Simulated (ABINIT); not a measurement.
## Run report: Sn, optical-spectrum calculation (part 1 of 2)

- system: Sn (1 atom in the cell)
- method: Kohn-Sham DFT of a periodic cell, LDA, HGH LDA, no spin polarisation (ABINIT 10.8.3)

The structure derives from a Materials Project entry.

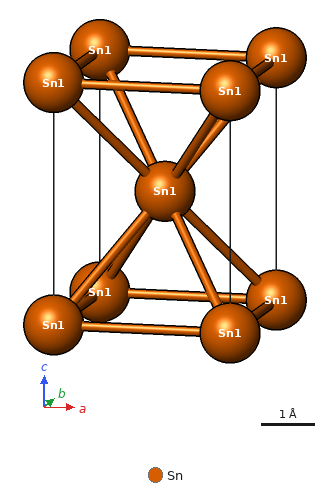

**Figure 1.** The structure (ball-and-stick view of the cell 2 times as large as that of the calculation, set on its symmetry axes, seen slightly off an axis; atoms are numbered from 1 in the order of the input).

### The input
```
# Datasets
ndtset 3

# Pseudopotentials
pp_dirpath "./"
pseudos "Sn.hgh"

# Structure
acell 3.4060750692 3.4060750692 3.4060750692 Angstrom
rprim
    -0.5068998671     0.5212882758     0.6865209816
     0.5068998671    -0.5212882758     0.6865209816
     0.5068998671     0.5212882758    -0.6865209816
ntypat 1
znucl 50
natom 1
typat 1
chkprim 0
chksymtnons 0
tolsym 1.0e-6
xred
            0.0            0.0            0.0

# Plane-wave basis
ecut 380.959407 eV

# k points
ngkpt 18 18 18
nshiftk 1
shiftk 0.0 0.0 0.0
istwfk *1

# Exchange and correlation
ixc 7

# Bands and occupations
occopt 3
tsmear 0.1 eV

# SCF cycle
nstep 80

# Output
iomode 3
prteig 0
prtebands 0

# Dataset 1: ground state
nband1 6
tolvrs1 1.0e-12
prtden1 1
prtwf1 0
kptopt1 1

# Dataset 2: empty bands at fixed density
iscf2 -3
getden2 1
nband2 12
nbdbuf2 4
tolwfr2 1.0e-12
nstep2 120
prtden2 0
kptopt2 1

# Dataset 3: wave functions and velocity matrix elements in the full zone
optdriver3 8
wfk_task3 "wfk_optics_fullbz"
getwfk3 2
nband3 8
kptopt3 1
prtevk3 1
inclvkb3 2
```

### File optic.abi
```
&FILES
 ddkfile_1 = 'runo_DS3_1_EVK.nc',
 ddkfile_2 = 'runo_DS3_2_EVK.nc',
 ddkfile_3 = 'runo_DS3_3_EVK.nc',
 wfkfile = 'runo_DS3_WFK.nc'
/
&PARAMETERS
 broadening = 0.001837,
 domega = 0.002,
 maxomega = 0.8,
 scissor = 0.000000,
 tolerance = 0.002
/
&COMPUTATIONS
 num_lin_comp = 3,
 lin_comp = 11,22,33,
 num_nonlin_comp = 0
/
```

Machine: 1 thread of Arm Neoverse V1, 112 GiB of memory available, shared host.

Launched with:
```bash
abinit run.abi > log 2>&1
optic optic.abi > optic.log 2>&1
```

### What the program printed
```
.Version 10.8.3 of ABINIT
 DATASET    1 : space group Im m m (# 71); Bravais oI (body-center ortho.)
================================================================================
 Values of the parameters that define the memory need for DATASET  1.
     intxc =       0    ionmov =       0      iscf =       7    lmnmax =       6
     lnmax =       6     mgfft =      24  mpssoang =       3    mqgrid =    3001
     natom =       1  nloc_mem =       1    nspden =       1   nspinor =       1
    nsppol =       1      nsym =       8    n1xccc =       0    ntypat =       1
    occopt =       3   xclevel =       1
       mpw =         507          nfft =       13824          nkpt =         865
================================================================================
================================================================================

 DATASET    2 : space group Im m m (# 71); Bravais oI (body-center ortho.)
================================================================================
 Values of the parameters that define the memory need for DATASET  2.
     intxc =       0    ionmov =       0      iscf =      -3    lmnmax =       6
     lnmax =       6     mgfft =      24  mpssoang =       3    mqgrid =    3001
     natom =       1  nloc_mem =       1    nspden =       1   nspinor =       1
    nsppol =       1      nsym =       8    n1xccc =       0    ntypat =       1
    occopt =       3   xclevel =       1
       mpw =         507          nfft =       13824          nkpt =         865
================================================================================
================================================================================

 DATASET    3 : space group Im m m (# 71); Bravais oI (body-center ortho.)
================================================================================
 Values of the parameters that define the memory need for DATASET  3.
     intxc =       0    ionmov =       0      iscf =       7    lmnmax =       6
     lnmax =       6     mgfft =      24  mpssoang =       3    mqgrid =    3001
     natom =       1  nloc_mem =       1    nspden =       1   nspinor =       1
    nsppol =       1      nsym =       8    n1xccc =       0    ntypat =       1
    occopt =       3   xclevel =       1
       mpw =         507          nfft =       13824          nkpt =         865
================================================================================
================================================================================

--------------------------------------------------------------------------------
------------- Echo of variables that govern the present computation ------------
--------------------------------------------------------------------------------
 -outvars: echo values of preprocessed input variables --------
            acell      6.4365490451E+00  6.4365490451E+00  6.4365490451E+00 Bohr
              amu      1.18710000E+02
          chkprim           0
      chksymtnons           0
             ecut      1.40000000E+01 Hartree
           getden1          0
           getden2          1
           getden3          0
           getwfk1          0
           getwfk2          0
           getwfk3          2
             iscf1          7
             iscf2         -3
             iscf3          7
                       outvar_i_n : Printing only first  50 k-points.
              ixc           7
           jdtset        1    2    3
                       outvar_i_n : Printing only first  50 k-points.
         kptrlatt       18    0    0      0   18    0      0    0   18
          kptrlen      1.15857883E+02
            natom           1
            nband1          6
            nband2         12
            nband3          8
           nbdbuf1          0
           nbdbuf2          4
           nbdbuf3          0
           ndtset           3
            ngfft          24      24      24
             nkpt         865
            nstep1         80
            nstep2        120
            nstep3         80
             nsym           8
           ntypat           1
                       prtocc : prtvol=0, do not print more k-points.
                       prtocc : prtvol=0, do not print more k-points.
                       prtocc : prtvol=0, do not print more k-points.
           occopt           3
        optdriver1          0
        optdriver2          0
        optdriver3          8
           prtden1          1
           prtden2          0
           prtden3          1
        prtebands           0
           prteig           0
           prtevk1          0
           prtevk2          0
           prtevk3          1
            prtwf1          0
            prtwf2          1
            prtwf3          1
            rprim     -5.0689986710E-01  5.2128827580E-01  6.8652098160E-01
                       5.0689986710E-01 -5.2128827580E-01  6.8652098160E-01
                       5.0689986710E-01  5.2128827580E-01 -6.8652098160E-01
          spgroup          71
           tolsym      1.00000000E-06
           tolvrs1     1.00000000E-12
           tolvrs2     0.00000000E+00
           tolvrs3     0.00000000E+00
           tolwfr1     0.00000000E+00
           tolwfr2     1.00000000E-12
           tolwfr3     0.00000000E+00
           tsmear      3.67493222E-03 Hartree
            typat      1
         wfk_task1          0
         wfk_task2          0
         wfk_task3          7
                       outvars : Printing only first  50 k-points.
            znucl       50.00000

================================================================================

 chkinp: Checking input parameters for consistency, jdtset=   1.

 chkinp: Checking input parameters for consistency, jdtset=   2.

 chkinp: Checking input parameters for consistency, jdtset=   3.

================================================================================
== DATASET  1 ==================================================================

--- !DatasetInfo
iteration_state: {dtset: 1, }
dimensions: {natom: 1, nkpt: 865, mband: 6, nsppol: 1, nspinor: 1, nspden: 1, mpw: 507, }
cutoff_energies: {ecut:  14.0, pawecutdg:  -1.0, }
electrons: {nelect:   4.00000000E+00, charge:   0.00000000E+00, occopt:   3.00000000E+00, tsmear:   3.67493222E-03, }
meta: {optdriver: 0, ionmov: 0, optcell: 0, iscf: 7, paral_kgb: 0, }
...

 Exchange-correlation functional for the present dataset will be:
  LDA: Perdew-Wang 92 LSD fit to Ceperley-Alder data - ixc=7
  J.P.Perdew and Y.Wang, PRB 45, 13244 (1992)

 Real(R)+Recip(G) space primitive vectors, cartesian coordinates (Bohr,Bohr^-1):
 R(1)= -3.2626859  3.3552976  4.4188260  G(1)=  0.0000000  0.1490181  0.1131522
 R(2)=  3.2626859 -3.3552976  4.4188260  G(2)=  0.1532480  0.0000000  0.1131522
 R(3)=  3.2626859  3.3552976 -4.4188260  G(3)=  0.1532480  0.1490181  0.0000000
 Unit cell volume ucvol=  1.9349653E+02 bohr^3
 Angles (23,13,12)=  1.19084898E+02  1.17162588E+02  9.32893171E+01 degrees

 getcut: wavevector=  0.0000  0.0000  0.0000  ngfft=  24  24  24
         ecut(hartree)=     14.000   => boxcut(ratio)=   2.21597

 getcut : COMMENT -
  Note that boxcut > 2.2 ; recall that boxcut=Gcut(box)/Gcut(sphere) = 2
  is sufficient for exact treatment of convolution.
  Such a large boxcut is a waste : you could raise ecut
  e.g. ecut=   17.186858 Hartrees makes boxcut=2

--- Pseudopotential description ------------------------------------------------
- pspini: atom type   1  psp file is ./Sn.hgh
  50.00000   4.00000     10605                znucl, zion, pspdat
    3    1    2    0      2001   0.00000      pspcod,pspxc,lmax,lloc,mmax,r2well

 pspatm : COMMENT -
  the projectors are not normalized,
  so that the KB energies are not consistent with
  definition in PRB44, 8503 (1991).
  However, this does not influence the results obtained hereafter.

   1.01122284E+02                                ecore*ucvol(ha*bohr**3)
--------------------------------------------------------------------------------

================================================================================

--- !BeginCycle
iteration_state: {dtset: 1, }
solver: {iscf: 7, nstep: 80, nline: 4, wfoptalg: 0, }
tolerances: {tolvrs: 1.00E-12, }
...

     iter   Etot(hartree)      deltaE(h)  residm     vres2
 ETOT  1  -3.5628911648518    -3.563E+00 4.142E-02 3.524E+00
 ETOT  2  -3.5649553588166    -2.064E-03 5.096E-03 7.919E-02
 ETOT  3  -3.5649684010384    -1.304E-05 7.624E-04 2.577E-04
 ETOT  4  -3.5649684331435    -3.211E-08 5.951E-04 1.519E-06
 ETOT  5  -3.5649684334269    -2.834E-10 3.040E-04 1.601E-08
 ETOT  6  -3.5649684334301    -3.241E-12 1.385E-04 2.323E-10
 ETOT  7  -3.5649684334302    -4.974E-14 3.698E-04 1.126E-12
 ETOT  8  -3.5649684334302     1.776E-15 3.586E-04 4.359E-14

 At SCF step    8       vres2   =  4.36E-14 < tolvrs=  1.00E-12 =>converged.

 Cartesian components of stress tensor (hartree/bohr^3)
  sigma(1 1)=  1.57093378E-04  sigma(3 2)=  0.00000000E+00
  sigma(2 2)=  1.75771425E-04  sigma(3 1)=  0.00000000E+00
  sigma(3 3)=  1.66565426E-04  sigma(2 1)=  0.00000000E+00
```
